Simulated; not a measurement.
# Run report: WS2, single-point calculation

WS2 (slab, 12 atoms in the cell), computed with DFT, PBE, plane waves, PAW, no spin polarisation.

The structure derives from a Materials Project entry.

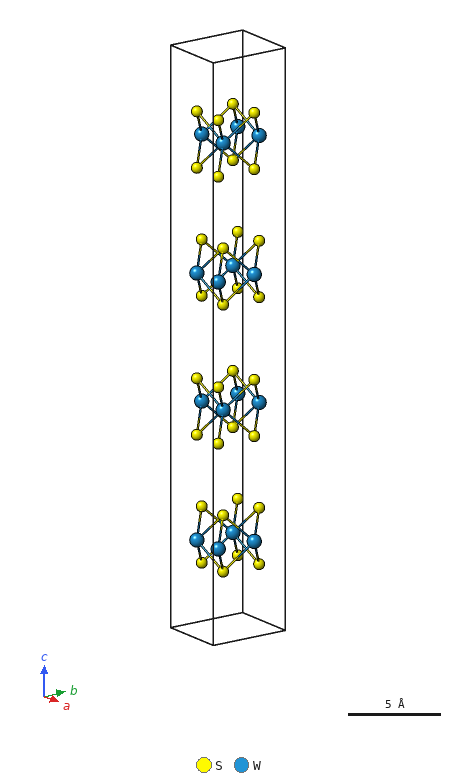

*The input geometry (ball-and-stick view of the 2 × 2 repeat of the cell, with the vacuum cut short, seen slightly off an axis).*

**The input**
```yaml
crystal:
  lattice:
    - [3.1877751651, 0.0, 0.0]
    - [-1.5938875826, 2.7606942745, 0.0]
    - [0.0, 0.0, 40.4491253464]
  atoms:
    - { symbol: S, position: [0.3333333333, 0.6666666667, 0.1854181008] }
    - { symbol: W, position: [0.6666666667, 0.3333333333, 0.2242592241] }
    - { symbol: S, position: [0.3333333333, 0.6666666667, 0.2631003473] }
    - { symbol: S, position: [0.6666666667, 0.3333333333, 0.3692452847] }
    - { symbol: W, position: [0.3333333333, 0.6666666667, 0.408086408] }
    - { symbol: S, position: [0.6666666667, 0.3333333333, 0.4469275313] }
    - { symbol: S, position: [0.3333333333, 0.6666666667, 0.5530724687] }
    - { symbol: W, position: [0.6666666667, 0.3333333333, 0.591913592] }
    - { symbol: S, position: [0.3333333333, 0.6666666667, 0.6307547153] }
    - { symbol: S, position: [0.6666666667, 0.3333333333, 0.7368996527] }
    - { symbol: W, position: [0.3333333333, 0.6666666667, 0.7757407759] }
    - { symbol: S, position: [0.6666666667, 0.3333333333, 0.8145818992] }
basis:
  ecutwfc: 420
kpoints:
  mp_grid: { grid: [3, 3, 1] }
hamiltonian:
  xc: pbe
scf:
  occupations: { method: gaussian, width: 0.05 }
  algorithm: direct_min
output:
  forces: true
  eigenvalues: true
efield:
  axis: 3
  dipole_correction: true
  ramp_width: 0.04
```

Hardware: 4 threads of Intel Xeon @ 2.50GHz (Skylake/Cascade Lake), 32 GiB of memory available, shared host.

Launch command:
```bash
dft run input.yaml --threads 4 --pin off --max-ram 8192MiB --backend cpu --events-out ev --progress --plain --runs-dir out
```

**What the program printed**
```
Engine: dft, x86_64-unknown-linux-gnu
Pseudopotentials: kind: paw
Pseudopotential: S, paw, valence charge 6, recommended cutoff 420 eV (normal), S.paw
Pseudopotential: W, paw, valence charge 14, recommended cutoff 420 eV (normal), W.paw
Functional definition: PBE
  parameter kappa = 0.804
  parameter beta = 0.06672455060314922
  exchange = pbe_x(kappa = kappa, mu = beta*pi^2/3)
  correlation = pbe_c(beta = beta)
Crystal: 12 atoms, lattice volume = 355.971 Å³
Basis set: ecut = 420 eV, 7023 PW (Γ), exchange–correlation on 48×48×576 points (8 copies of the dense FFT grid, shifted against one another)
Bands: 64, of which v1, the nominal top of the filled ones, is band 52 counted from 1 (51 counted from 0)
Symmetry: 6 space group operations
k-points: 3 of 9 (time reversal used)
Non-local potential: S, projectors of the file, l = 0: 2, l = 1: 2, l = 2: 2
Non-local potential: W, projectors of the file, l = 0: 3, l = 1: 2, l = 2: 2, l = 3: 1
PAW form: soft (Blöchl's): semilocal exchange-correlation on the pseudo side does not see the compensation charge
PAW one-centre angular grid: S, 110 points (default); XC on 64 Gauss nodes
PAW one-centre angular grid: W, 590 points (default); XC on 64 Gauss nodes
Initial density: superposition of atomic densities (neutral atoms: chi_scale 0, normalization atom), corrected by the library's trained network
Initial wavefunctions: pseudopotential atomic-orbital guess
Functional: x = pbe(κ = 0.804, μ = 0.2195149727645171), c = pbe(β = 0.06672455060314922)
SCF iter   1: F=—  HF=-48765.700281 eV  |F-HF|=—  |Δ(HF+E_count)|=         —  Δρ=7.94e-3  dr2=4.02e-1  ethr=1.77e-3  p=-0.000 e·Å  D=-1.22e-14 V/Å  ΔV_dip=0.00 eV  dr2_dipole=1.23e-8  V_vac-E_F(+/−)=5.00/5.00 eV  ⟨swp⟩=6.0  Hψ=814  notcnv=0
efield: sawtooth ramp at fractional position 0.9800 (placed from the atoms, in the widest stretch of the axis that holds none; the zero of the levels goes with the place), width 0.0400; the density the first Hamiltonian is built on has a dipole p = -0.000 e·Å; the dipole correction subtracts the counter field D = -1.22e-14 V/Å, which shifts the + side's vacuum level by +0.00 eV against the − side's; the planar-averaged density in the ramp window peaks in size at 5.7e-5 e/Å³
preconditioner: auto → Resta (q_TF=auto, 2.222 Å⁻¹)  ε∞=5.1  [insulator: Δε(μ)=1.598 eV  Ē_g=8.283 eV  σ=0.050 eV  W_gap=1.00  n_scr=28 (ndim 8)  ℏωp=16.7 eV  f_vac=0.380  D(μ)=0.00/eV (n_scr^D=0)  ε∞_Penn≈5.1  vacuum switching on, ρ_ref=5.0e-3 e/Å³]
SCF iter   2: F=—  HF=-48765.678566 eV  |F-HF|=—  |Δ(HF+E_count)|=   2.17e-2  Δρ=2.38e-3  dr2=9.73e-2  ethr=3.86e-4  p=0.009 e·Å  D=4.66e-3 V/Å  ΔV_dip=-0.19 eV  dr2_dipole=2.69e-3  V_vac-E_F(+/−)=4.51/4.70 eV  ⟨swp⟩=5.3  Hψ=542  notcnv=0  defer=2
iter 3 solved again at ethr=3.40e-6 eV; its pass at ethr=9.36e-5 eV (dr2=3.54e-3 eV) is discarded
SCF iter   3: F=—  HF=-48765.664962 eV  |F-HF|=—  |Δ(HF+E_count)|=   1.36e-2  Δρ=7.82e-4  dr2=5.46e-3  ethr=3.40e-6  p=-0.001 e·Å  D=-5.60e-4 V/Å  ΔV_dip=0.02 eV  dr2_dipole=1.10e-4  V_vac-E_F(+/−)=4.80/4.78 eV  ⟨swp⟩=4.3  Hψ=820  notcnv=0
eigensolver tolerance schedule calibrated: the retry pair's looser diagonalisation under-reported the residual by θ = 0.35 (0.24/decade); ethr = c·dr2/N_el runs at the constant in force after the calibration composes with the one it found (an armed cap, an earlier calibration), c = 1.7e-2
SCF iter   4: F=—  HF=-48765.663843 eV  |F-HF|=—  |Δ(HF+E_count)|=   1.12e-3  Δρ=3.29e-4  dr2=9.94e-4  ethr=8.78e-7  p=-0.001 e·Å  D=-6.58e-4 V/Å  ΔV_dip=0.03 eV  dr2_dipole=2.67e-5  V_vac-E_F(+/−)=4.78/4.75 eV  ⟨swp⟩=4.3  Hψ=532  notcnv=0
SCF iter   5: F=—  HF=-48765.663664 eV  |F-HF|=—  |Δ(HF+E_count)|=   1.78e-4  Δρ=5.43e-5  dr2=5.81e-5  ethr=1.60e-7  p=0.001 e·Å  D=3.69e-4 V/Å  ΔV_dip=-0.01 eV  dr2_dipole=8.35e-6  V_vac-E_F(+/−)=4.74/4.75 eV  ⟨swp⟩=4.0  Hψ=435  notcnv=0
SCF iter   6: F=—  HF=-48765.663654 eV  |F-HF|=—  |Δ(HF+E_count)|=   1.03e-5  Δρ=2.05e-5  dr2=6.59e-6  ethr=9.34e-9  p=0.000 e·Å  D=9.40e-6 V/Å  ΔV_dip=-0.00 eV  dr2_dipole=3.57e-8  V_vac-E_F(+/−)=4.74/4.74 eV  ⟨swp⟩=4.0  Hψ=442  notcnv=0
SCF iter   7: F=—  HF=-48765.663653 eV  |F-HF|=—  |Δ(HF+E_count)|=   9.59e-7  Δρ=6.12e-6  dr2=5.47e-7  ethr=1.06e-9  p=0.000 e·Å  D=5.84e-6 V/Å  ΔV_dip=-0.00 eV  dr2_dipole=1.69e-10  V_vac-E_F(+/−)=4.74/4.74 eV  ⟨swp⟩=4.0  Hψ=450  notcnv=0
SCF iter   8: F=—  HF=-48765.663653 eV  |F-HF|=—  |Δ(HF+E_count)|=   9.27e-8  Δρ=1.90e-6  dr2=4.98e-8  ethr=8.80e-11  p=0.000 e·Å  D=4.56e-6 V/Å  ΔV_dip=-0.00 eV  dr2_dipole=3.72e-9  V_vac-E_F(+/−)=4.74/4.74 eV  ⟨swp⟩=3.3  Hψ=444  notcnv=0
SCF iter   9: F=-48765.663653 eV  HF=-48765.663653 eV  |F-HF|=6.07e-9  |Δ(HF+E_count)|=   9.16e-9  Δρ=5.86e-7  dr2=6.41e-9  ethr=8.00e-12  p=0.000 e·Å  D=3.59e-7 V/Å  ΔV_dip=-0.00 eV  dr2_dipole=3.51e-14  V_vac-E_F(+/−)=4.74/4.74 eV  ⟨swp⟩=4.0  Hψ=446  notcnv=0
SCF 1 converged in 9 iterations: F = -48765.663653 eV  dr2 = 6.41e-9
  Residual-converged pass: ⟨swp⟩=2.7  Hψ=337  notcnv=0  max |occ|·‖R‖ = 6.4e-6 eV (tolerance 6.7e-6 eV)  dr2=6.67e-9  dr2_onsite=4.71e-11  max |Δocc| = 6.6e-133
  greatest PAW one-centre occupation: 1.000 electrons in one spin orbital (limit 2), on the W atom at site 10 (counted from 0), in its partial waves of l = 0
SCF converged after 9 iterations
Stability not checked: this state was not tested for a lower state beside it, because a direct minimisation reached the state, and no test of it is asked (direct_minimisation; see scf.lower_state_search)
Free energy (F): -48765.663653 eV
Harris-Foulkes:  -48765.663653 eV  (|F-HF|=6.07e-9)
Internal energy: -48765.663653 eV  (E = F + TS)
E sigma→0 (E₀):  -48765.663653 eV
Fermi energy:    5.329321 eV
Dipole field:    D = 0.000001 V/Å  (p = 0.000002 e·Å, saw-weighted, corrected)
Work function:   Φ+ = 4.7419 eV   Φ− = 4.7419 eV
Levels:          The Fermi level and band energies are counted from a zero that moves with the ramp; work functions are not
--- Per-component energies (eV) ---
  E_band       = -1440.863570
  E_kinetic    = 2660.383802
  E_local      = -69850.467353  (includes V_loc(G=0)·N_el)
  E_nonlocal   = 229.695928
  E_hartree    = 33858.478829
  E_xc         = -1846.291273
  E_vxc        = -1656.949185  (∫ρ·V_xc dr)
  E_paw        = -39052.544532  (= ΣΔE_a)
  E_vpaw       = -540.487756  (= ΣTr[D̂ρ^β])
  E_aug_tail   = -0.000237  (compensation charges beyond the density's cutoff)
  E_efield     = 0.000000  (sawtooth field / dipole correction)
  E_vefield    = 0.000000  (∫n·V_field dr)
  E_ewald      = 25235.081183
  E_smearing   = -0.000000  (= −TS)
  E_closure    = -0.000000  (closes the sum)
  Σ components = -48765.663653   (vs F -48765.663653, Δ=0.00e0)
--- Forces (eV/Å), atoms counted from 1 ---
  atom   1  S      0.00000000     0.00000000     0.17357650
  atom   2  W      0.00000000    -0.00000000    -0.00630482
  atom   3  S      0.00000000     0.00000000    -0.17255790
  atom   4  S      0.00000000    -0.00000000     0.17366145
  atom   5  W      0.00000000     0.00000000    -0.00000079
  atom   6  S     -0.00000000    -0.00000000    -0.17366035
  atom   7  S      0.00000000     0.00000000     0.17367792
  atom   8  W      0.00000000    -0.00000000    -0.00001845
  atom   9  S      0.00000000     0.00000000    -0.17367032
  atom  10  S      0.00000000    -0.00000000     0.17256553
  atom  11  W      0.00000000     0.00000000     0.00631972
  atom  12  S      0.00000000    -0.00000000    -0.17358813
  max |Σ_I F_I| component: 3.46e-7 eV/Å
--- Band table (eV) ---
  k-point 0: bands = ["-69.5341", "-69.5340", "-69.5334", "-69.5334", "-33.8718", "-33.8718", "-33.8709", "-33.8709", "-33.6369", "-33.6369", "-33.6369", "-33.6369", "-33.6365", "-33.6365", "-33.6364", "-33.6364", "-10.4020", "-10.3980", "-10.3931", "-10.3891", "-8.8030", "-8.7944", "-8.7840", "-8.7756", "-2.0312", "-1.9919", "-1.9430", "-1.9032", "1.5441", "1.5441", "1.5442", "1.5442", "1.5444", "1.5444", "1.5446", "1.5446", "1.9954", "2.1265", "2.2985", "2.4489", "2.7250", "2.7250", "2.7254", "2.7254", "2.7262", "2.7262", "2.7269", "2.7269", "4.1453", "4.2554", "4.3820", "4.4773", "7.2147", "7.2147", "7.2148", "7.2148", "7.2150", "7.2150", "7.2153", "7.2153", "7.3660", "7.3660", "7.3688", "7.3688"]
  k-point 1: bands = ["-69.5218", "-69.5218", "-69.5212", "-69.5211", "-33.8836", "-33.8836", "-33.8832", "-33.8832", "-33.8266", "-33.8266", "-33.8257", "-33.8257", "-33.6950", "-33.6950", "-33.6946", "-33.6946", "-8.9470", "-8.9438", "-8.9399", "-8.9366", "-8.2671", "-8.2627", "-8.2573", "-8.2530", "-1.4044", "-1.3949", "-1.3832", "-1.3739", "-0.1904", "-0.1859", "-0.1790", "-0.1434", "-0.1430", "-0.1124", "-0.1015", "-0.0933", "1.2822", "1.2832", "1.2845", "1.2857", "2.3456", "2.3836", "2.4312", "2.4702", "2.7312", "2.7330", "2.7353", "2.7373", "3.1628", "3.1754", "3.1896", "3.2002", "6.8225", "6.8913", "6.9446", "6.9477", "6.9516", "6.9549", "6.9821", "7.0619", "7.8614", "7.9347", "8.0224", "8.0917"]
  k-point 2: bands = ["-69.5157", "-69.5156", "-69.5150", "-69.5150", "-33.8815", "-33.8815", "-33.8811", "-33.8811", "-33.8488", "-33.8488", "-33.8484", "-33.8484", "-33.8039", "-33.8039", "-33.8030", "-33.8030", "-7.9907", "-7.9907", "-7.9907", "-7.9907", "-7.8826", "-7.8826", "-7.8826", "-7.8826", "-1.3884", "-1.3853", "-1.3813", "-1.3780", "-1.0054", "-1.0054", "-1.0053", "-1.0053", "-0.1238", "-0.1183", "-0.1115", "-0.1061", "0.4631", "0.4631", "0.4651", "0.4651", "1.0825", "1.0825", "1.0848", "1.0848", "1.9600", "1.9600", "1.9616", "1.9616", "4.3886", "4.3949", "4.4027", "4.4090", "6.1842", "6.1842", "6.1847", "6.1847", "7.5814", "7.6392", "7.7123", "7.7728", "8.3991", "8.3991", "8.4046", "8.4046"]
```

**Summary**

| quantity | value |
| --- | --- |
| outcome | converged |
| electrons treated | 104 |
| free energy | −48765.6637 eV |
| Fermi energy | 5.329 eV |
| gap on the k-point mesh | 1.71 eV |
| largest force (length of the vector) | 0.174 eV/Å |
| wall time | 7.3 s (CPU time 27 s) |
| peak memory | 0.77 GiB |

**Remarks**

Settings chosen away from the usual ones: scf.algorithm set to direct_min; kpoints.mp_grid.grid set to [3, 3, 1] (from [9, 9, 1]). These settings are looser than, or depart from, a standard set-up, so the numbers are not reference values for this system. Spin–orbit coupling is left out, which matters for W.
